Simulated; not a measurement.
## Run report: C$_{3}$H$_{8}$Si, molecular dynamics (part 1 of 2)

- system: C$_{3}$H$_{8}$Si
- method: RKS PBE-d3bj/def2-SVP

The geometry comes from this level: PBE0-D4/def2-TZVP. Figures and captions count atoms from 1; the log counts them from 0 in places.

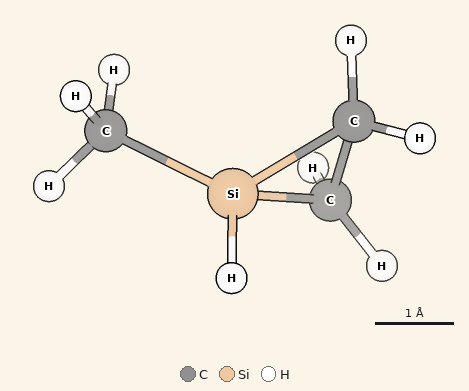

*The input geometry (ball-and-stick view, seen at a tilt).*

Bond lengths as drawn: C–C 1.55 Å, C–H 1.09 Å, C–Si 1.84 to 1.86 Å and H–Si 1.48 Å.

**Input**
```yaml
crystal:
  periodic: [false, false, false]
  atoms:
    - {symbol: C, position_ang: [-1.162022, 1.270862, -0.700516]}
    - {symbol: Si, position_ang: [-0.552541, -0.097309, 0.405891]}
    - {symbol: C, position_ang: [1.241225, -0.261149, 0.800994]}
    - {symbol: C, position_ang: [0.694443, -1.313778, -0.198904]}
    - {symbol: H, position_ang: [-2.045845, 0.959838, -1.262050]}
    - {symbol: H, position_ang: [-1.422525, 2.159759, -0.121545]}
    - {symbol: H, position_ang: [-0.382722, 1.545080, -1.414915]}
    - {symbol: H, position_ang: [-1.525410, -0.558683, 1.423127]}
    - {symbol: H, position_ang: [1.946148, 0.457504, 0.393747]}
    - {symbol: H, position_ang: [1.551962, -0.639495, 1.769480]}
    - {symbol: H, position_ang: [1.065904, -1.238471, -1.216523]}
    - {symbol: H, position_ang: [0.668385, -2.339260, 0.155216]}
basis:
  gaussian: {orbitals: def2-SVP}
hamiltonian: {xc: {name: PBE}, dispersion: d3bj}
md: {timestep: 0.5 fs, n_steps: 50, ensemble: nve, temperature: 1000, initial_velocities: maxwell_boltzmann, seed: 861}
```

Run as:
```bash
dft run in.yaml --threads 2 --pin off --events-out ev --progress --plain --max-ram 4352MiB
```

**Output**
```
Functional definition: PBE
  name "PBE"
  cite "Perdew, Burke & Ernzerhof, Phys. Rev. Lett. 77, 3865 (1996) doi:10.1103/PhysRevLett.77.3865"
  parent pbe
  parameter kappa = 0.804
  parameter beta = 0.06672455060314922
  exchange = pbe_x(kappa = kappa, mu = beta*pi^2/3)
  correlation = pbe_c(beta = beta)
1134 factors; their error is unknown
mean field evaluation 1: about -11088.8190 eV, gradient 7.8e1 eV
mean field evaluation 2: about -11057.4835 eV, gradient 1.2e2 eV
mean field evaluation 4: about -11104.3957 eV, gradient 1.2e1 eV
mean field evaluation 8: about -11104.6869 eV, gradient 2.6e-1 eV
mean field evaluation 16: about -11104.6870 eV, gradient 6.4e-5 eV
mean field -11104.68703415 eV, -408.0897214778 hartree, gradient 6.4e-5 eV, S^2 0.000000; 0 other end points of the search recorded, 0 dependent functions left out
the calculation of the forces begins
reference -11104.68707004 eV, -408.0897227967 hartree; 20, 20 occupied and 80, 80 virtual orbitals, 1134 factors
md step     0: t =     0.00 fs  T =  1000.0 K  F+E_penalty+E_count = -11104.92012854 eV  E_kin = 1.292600 eV  conserved = -11103.62752855 eV  (28 SCF iters)
these checks for a lower state are left out or cut short: starts, cluster_reference, orbital_swaps, neighbouring_geometries, increment
1134 factors; their error is unknown
mean field -11104.69995654 eV, -408.0901963669 hartree, gradient 2.2e-5 eV, S^2 0.000000; 0 other end points of the search recorded, 0 dependent functions left out
the calculation of the forces begins
reference -11104.69999241 eV, -408.0901976850 hartree; 20, 20 occupied and 80, 80 virtual orbitals, 1134 factors
md step     1: t =     0.50 fs  T =  1009.6 K  F+E_penalty+E_count = -11104.93283437 eV  E_kin = 1.304999 eV  conserved = -11103.62783534 eV  (30 SCF iters)
[... from here on the SCF iterations and repeated set-up lines of each step are left out, up to the last step ...]
md step     2: t =     1.00 fs  T =   999.9 K  F+E_penalty+E_count = -11104.92038671 eV  E_kin = 1.292434 eV  conserved = -11103.62795317 eV  (30 SCF iters)
md step     3: t =     1.50 fs  T =   969.6 K  F+E_penalty+E_count = -11104.88117760 eV  E_kin = 1.253330 eV  conserved = -11103.62784766 eV  (29 SCF iters)
md step     4: t =     2.00 fs  T =   920.4 K  F+E_penalty+E_count = -11104.81719727 eV  E_kin = 1.189668 eV  conserved = -11103.62752920 eV  (29 SCF iters)
md step     5: t =     2.50 fs  T =   856.2 K  F+E_penalty+E_count = -11104.73382504 eV  E_kin = 1.106776 eV  conserved = -11103.62704891 eV  (30 SCF iters)
md step     6: t =     3.00 fs  T =   783.3 K  F+E_penalty+E_count = -11104.63898774 eV  E_kin = 1.012501 eV  conserved = -11103.62648659 eV  (29 SCF iters)
md step     7: t =     3.50 fs  T =   708.6 K  F+E_penalty+E_count = -11104.54185668 eV  E_kin = 0.915917 eV  conserved = -11103.62593920 eV  (29 SCF iters)
md step     8: t =     4.00 fs  T =   638.9 K  F+E_penalty+E_count = -11104.45129540 eV  E_kin = 0.825793 eV  conserved = -11103.62550191 eV  (30 SCF iters)
md step     9: t =     4.50 fs  T =   579.5 K  F+E_penalty+E_count = -11104.37433655 eV  E_kin = 0.749084 eV  conserved = -11103.62525213 eV  (30 SCF iters)
md step    10: t =     5.00 fs  T =   533.6 K  F+E_penalty+E_count = -11104.31495723 eV  E_kin = 0.689722 eV  conserved = -11103.62523476 eV  (30 SCF iters)
md step    11: t =     5.50 fs  T =   501.3 K  F+E_penalty+E_count = -11104.27339543 eV  E_kin = 0.647946 eV  conserved = -11103.62544951 eV  (30 SCF iters)
md step    12: t =     6.00 fs  T =   479.9 K  F+E_penalty+E_count = -11104.24620259 eV  E_kin = 0.620360 eV  conserved = -11103.62584222 eV  (31 SCF iters)
md step    13: t =     6.50 fs  T =   464.8 K  F+E_penalty+E_count = -11104.22715691 eV  E_kin = 0.600852 eV  conserved = -11103.62630453 eV  (30 SCF iters)
md step    14: t =     7.00 fs  T =   450.5 K  F+E_penalty+E_count = -11104.20902039 eV  E_kin = 0.582331 eV  conserved = -11103.62668928 eV  (29 SCF iters)
md step    15: t =     7.50 fs  T =   432.5 K  F+E_penalty+E_count = -11104.18585918 eV  E_kin = 0.559008 eV  conserved = -11103.62685113 eV  (30 SCF iters)
md step    16: t =     8.00 fs  T =   408.9 K  F+E_penalty+E_count = -11104.15527553 eV  E_kin = 0.528568 eV  conserved = -11103.62670780 eV  (30 SCF iters)
md step    17: t =     8.50 fs  T =   381.6 K  F+E_penalty+E_count = -11104.11961585 eV  E_kin = 0.493320 eV  conserved = -11103.62629569 eV  (30 SCF iters)
md step    18: t =     9.00 fs  T =   355.5 K  F+E_penalty+E_count = -11104.08534774 eV  E_kin = 0.459572 eV  conserved = -11103.62577586 eV  (29 SCF iters)
md step    19: t =     9.50 fs  T =   336.7 K  F+E_penalty+E_count = -11104.06055437 eV  E_kin = 0.435184 eV  conserved = -11103.62537013 eV  (30 SCF iters)
md step    20: t =    10.00 fs  T =   329.8 K  F+E_penalty+E_count = -11104.05155140 eV  E_kin = 0.426302 eV  conserved = -11103.62524909 eV  (30 SCF iters)
md step    21: t =    10.50 fs  T =   336.4 K  F+E_penalty+E_count = -11104.06025644 eV  E_kin = 0.434801 eV  conserved = -11103.62545494 eV  (30 SCF iters)
md step    22: t =    11.00 fs  T =   354.0 K  F+E_penalty+E_count = -11104.08349386 eV  E_kin = 0.457593 eV  conserved = -11103.62590038 eV  (30 SCF iters)
md step    23: t =    11.50 fs  T =   377.4 K  F+E_penalty+E_count = -11104.11429141 eV  E_kin = 0.487863 eV  conserved = -11103.62642803 eV  (29 SCF iters)
md step    24: t =    12.00 fs  T =   400.3 K  F+E_penalty+E_count = -11104.14430253 eV  E_kin = 0.517422 eV  conserved = -11103.62688044 eV  (31 SCF iters)
md step    25: t =    12.50 fs  T =   417.1 K  F+E_penalty+E_count = -11104.16629623 eV  E_kin = 0.539152 eV  conserved = -11103.62714414 eV  (31 SCF iters)
md step    26: t =    13.00 fs  T =   424.6 K  F+E_penalty+E_count = -11104.17598894 eV  E_kin = 0.548820 eV  conserved = -11103.62716856 eV  (31 SCF iters)
md step    27: t =    13.50 fs  T =   422.3 K  F+E_penalty+E_count = -11104.17288650 eV  E_kin = 0.545919 eV  conserved = -11103.62696785 eV  (31 SCF iters)
md step    28: t =    14.00 fs  T =   412.7 K  F+E_penalty+E_count = -11104.16009406 eV  E_kin = 0.533486 eV  conserved = -11103.62660802 eV  (32 SCF iters)
md step    29: t =    14.50 fs  T =   400.0 K  F+E_penalty+E_count = -11104.14327641 eV  E_kin = 0.517089 eV  conserved = -11103.62618757 eV  (32 SCF iters)
md step    30: t =    15.00 fs  T =   389.4 K  F+E_penalty+E_count = -11104.12909575 eV  E_kin = 0.503284 eV  conserved = -11103.62581174 eV  (31 SCF iters)
md step    31: t =    15.50 fs  T =   385.2 K  F+E_penalty+E_count = -11104.12352400 eV  E_kin = 0.497953 eV  conserved = -11103.62557124 eV  (31 SCF iters)
md step    32: t =    16.00 fs  T =   390.6 K  F+E_penalty+E_count = -11104.13038235 eV  E_kin = 0.504856 eV  conserved = -11103.62552612 eV  (31 SCF iters)
md step    33: t =    16.50 fs  T =   405.9 K  F+E_penalty+E_count = -11104.15038118 eV  E_kin = 0.524687 eV  conserved = -11103.62569439 eV  (31 SCF iters)
md step    34: t =    17.00 fs  T =   429.2 K  F+E_penalty+E_count = -11104.18085346 eV  E_kin = 0.554812 eV  conserved = -11103.62604132 eV  (31 SCF iters)
md step    35: t =    17.50 fs  T =   456.3 K  F+E_penalty+E_count = -11104.21631752 eV  E_kin = 0.589838 eV  conserved = -11103.62647995 eV  (30 SCF iters)
md step    36: t =    18.00 fs  T =   482.0 K  F+E_penalty+E_count = -11104.24988059 eV  E_kin = 0.623001 eV  conserved = -11103.62687927 eV  (31 SCF iters)
md step    37: t =    18.50 fs  T =   501.5 K  F+E_penalty+E_count = -11104.27530178 eV  E_kin = 0.648206 eV  conserved = -11103.62709582 eV  (29 SCF iters)
md step    38: t =    19.00 fs  T =   512.3 K  F+E_penalty+E_count = -11104.28919727 eV  E_kin = 0.662168 eV  conserved = -11103.62702892 eV  (30 SCF iters)
md step    39: t =    19.50 fs  T =   515.1 K  F+E_penalty+E_count = -11104.29255501 eV  E_kin = 0.665879 eV  conserved = -11103.62667570 eV  (30 SCF iters)
md step    40: t =    20.00 fs  T =   514.1 K  F+E_penalty+E_count = -11104.29073002 eV  E_kin = 0.664575 eV  conserved = -11103.62615521 eV  (29 SCF iters)
md step    41: t =    20.50 fs  T =   515.2 K  F+E_penalty+E_count = -11104.29161432 eV  E_kin = 0.665947 eV  conserved = -11103.62566749 eV  (31 SCF iters)
md step    42: t =    21.00 fs  T =   523.9 K  F+E_penalty+E_count = -11104.30260862 eV  E_kin = 0.677205 eV  conserved = -11103.62540411 eV  (31 SCF iters)
md step    43: t =    21.50 fs  T =   543.3 K  F+E_penalty+E_count = -11104.32771846 eV  E_kin = 0.702252 eV  conserved = -11103.62546612 eV  (31 SCF iters)
md step    44: t =    22.00 fs  T =   572.6 K  F+E_penalty+E_count = -11104.36600419 eV  E_kin = 0.740170 eV  conserved = -11103.62583467 eV  (31 SCF iters)
md step    45: t =    22.50 fs  T =   607.7 K  F+E_penalty+E_count = -11104.41185435 eV  E_kin = 0.785462 eV  conserved = -11103.62639261 eV  (30 SCF iters)
md step    46: t =    23.00 fs  T =   642.0 K  F+E_penalty+E_count = -11104.45677209 eV  E_kin = 0.829798 eV  conserved = -11103.62697375 eV  (31 SCF iters)
md step    47: t =    23.50 fs  T =   668.8 K  F+E_penalty+E_count = -11104.49195140 eV  E_kin = 0.864539 eV  conserved = -11103.62741280 eV  (30 SCF iters)
md step    48: t =    24.00 fs  T =   683.3 K  F+E_penalty+E_count = -11104.51084114 eV  E_kin = 0.883249 eV  conserved = -11103.62759178 eV  (31 SCF iters)
md step    49: t =    24.50 fs  T =   683.5 K  F+E_penalty+E_count = -11104.51096711 eV  E_kin = 0.883493 eV  conserved = -11103.62747379 eV  (30 SCF iters)
these checks for a lower state are left out or cut short: starts, cluster_reference, orbital_swaps, neighbouring_geometries, increment
1134 factors; their error is unknown
mean field -11104.26332908 eV, -408.0741506036 hartree, gradient 2.2e-5 eV, S^2 0.000000; 0 other end points of the search recorded, 0 dependent functions left out
the calculation of the forces begins
reference -11104.26336461 eV, -408.0741519092 hartree; 20, 20 occupied and 80, 80 virtual orbitals, 1134 factors
1134 factors; their error is unknown
mean field evaluation 416: about -11104.3023 eV, gradient 3.0e0 eV
mean field -11104.26332908 eV, -408.0741506036 hartree, gradient 2.5e-5 eV, S^2 0.000000; 1 other end points of the search recorded, 0 dependent functions left out
the calculation of the forces begins
reference -11104.26336461 eV, -408.0741519092 hartree; 20, 20 occupied and 80, 80 virtual orbitals, 1134 factors
md step    50: t =    25.00 fs  T =   671.1 K  F+E_penalty+E_count = -11104.49451788 eV  E_kin = 0.867414 eV  conserved = -11103.62710367 eV  (30 SCF iters)
```

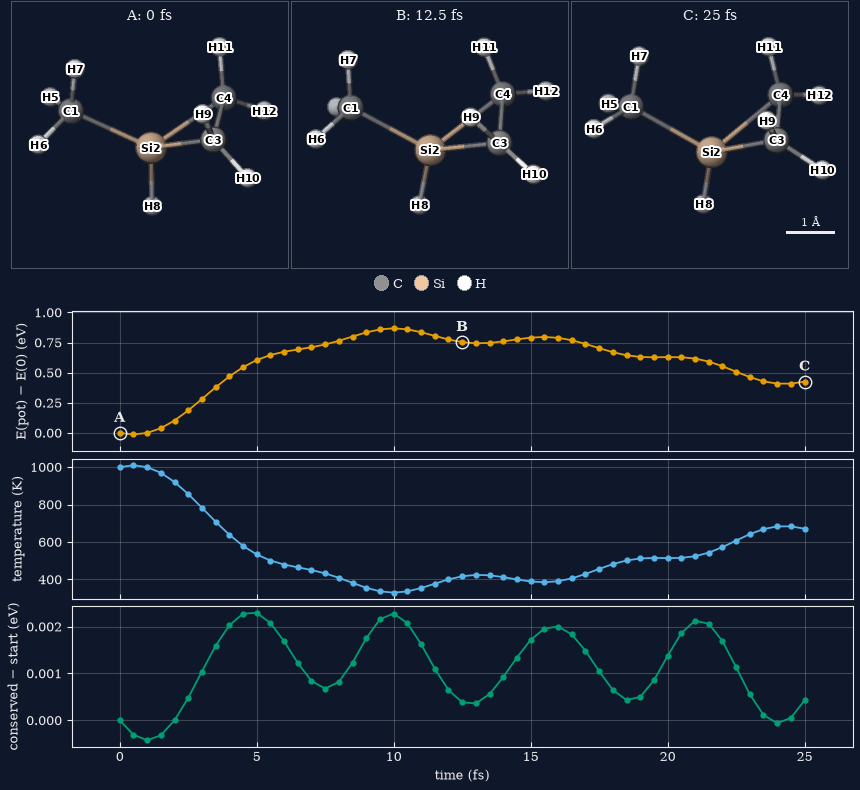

*Frames of the molecular dynamics (ball-and-stick, seen at a tilt) above the curves, on which the letters mark them.*

The trajectory kept here has 51 frames over 25 fs. The temperature starts at 1000 K, ranges from 330 to 1010 K and averages 507 K over the second half. The potential energy ends 0.426 eV above its first value. The conserved quantity stays within 0.0027 eV. After an unweighted best fit of the last frame on the first, the root-mean-square displacement is 0.26 Å, and H7 has moved furthest (0.43 Å).

```
Total energy: -11104.49455341 eV, -408.0826479410 hartree
Atom 0 at    -1.168451     1.229395    -0.802811 Å, force    -0.716108    -0.397051    -0.221244 eV/Å
Atom 1 at    -0.555118    -0.080407     0.497229 Å, force    -0.900606     0.953642    -1.464974 eV/Å
Atom 2 at     1.240389    -0.332785     0.829039 Å, force     1.781057    -0.695773     2.151784 eV/Å
Atom 3 at     0.724568    -1.220175    -0.259513 Å, force    -0.545992    -0.627643    -1.531228 eV/Å
Atom 4 at    -2.210530     0.900024    -1.179980 Å, force     1.117958     0.237123     0.514313 eV/Å
Atom 5 at    -1.294560     2.279854    -0.444129 Å, force     0.147950    -0.260339    -0.003108 eV/Å
Atom 6 at    -0.513354     1.223298    -1.713348 Å, force    -0.115500     0.075854     0.442647 eV/Å
Atom 7 at    -1.720743    -0.504486     1.308468 Å, force     0.078235    -0.337705     0.399102 eV/Å
Atom 8 at     1.996184     0.456142     0.566905 Å, force    -0.384748    -0.472268     0.139954 eV/Å
Atom 9 at     1.611634    -1.029653     1.658081 Å, force    -0.435497     1.333404    -0.167497 eV/Å
Atom 10 at     1.139977    -0.885123    -1.220899 Å, force    -0.416324    -0.284442    -0.546822 eV/Å
Atom 11 at     0.646702    -2.332347    -0.186489 Å, force     0.389574     0.475199     0.287073 eV/Å
Dipole moment:     0.008400     0.045853    -0.040306 e Å
```

**Trajectory as extended XYZ (Å, eV, eV/Å), 17 of the 51 frames kept, from step=0 to step=50**
```
12
Properties=species:S:1:pos:R:3:forces:R:3 step=0 time_fs=0.0 energy=-11104.92013 temperature=1000.0
C    -1.1620    1.2709   -0.7005    0.0911  -0.1733   0.1326
Si   -0.5525   -0.0973    0.4059   -0.5240   0.2041   0.0717
C     1.2412   -0.2611    0.8010   -0.0369  -0.1998  -0.1747
C     0.6944   -1.3138   -0.1989    0.1470   0.1539   0.1628
H    -2.0458    0.9598   -1.2620   -0.4475  -0.1503  -0.2885
H    -1.4225    2.1598   -0.1215   -0.1334   0.4542   0.2861
H    -0.3827    1.5451   -1.4149    0.3833   0.1410  -0.3579
H    -1.5254   -0.5587    1.4231   -0.1900  -0.1056   0.2151
H     1.9461    0.4575    0.3937    0.3950   0.4377  -0.2084
H     1.5520   -0.6395    1.7695    0.1750  -0.1864   0.5778
H     1.0659   -1.2385   -1.2165    0.1823   0.0281  -0.5977
H     0.6684   -2.3393    0.1552   -0.0419  -0.6036   0.1811
12
Properties=species:S:1:pos:R:3:forces:R:3 step=3 time_fs=1.5 energy=-11104.88118 temperature=969.6
C    -1.1551    1.2726   -0.7068   -0.9693  -0.4444  -0.4650
Si   -0.5562   -0.0928    0.4086   -0.4227  -0.2437   0.6073
C     1.2506   -0.2794    0.8217    0.2938   0.3828  -0.1356
C     0.6939   -1.3165   -0.2159    0.1412   0.4494   0.8058
H    -2.0738    0.9126   -1.2693    0.5040   0.3130   0.4633
H    -1.4314    2.1551   -0.1017    0.0166   0.1945  -0.1477
H    -0.4158    1.5172   -1.4822    0.2936   0.2450  -0.0394
H    -1.5720   -0.5371    1.4395    0.1797   0.0350  -0.1883
H     1.9030    0.4857    0.3596    0.0615  -0.0035   0.1398
H     1.6322   -0.5823    1.8289   -0.2690  -0.1424  -0.5320
H     1.0231   -1.1606   -1.2438    0.2813  -0.1908  -0.3842
H     0.7042   -2.3405    0.1493   -0.1108  -0.5948  -0.1242
```

The run behind this (12 atoms in its input) needed 67 s on 2 threads of Arm Neoverse V2. The host was shared with other jobs. The program was a development build.
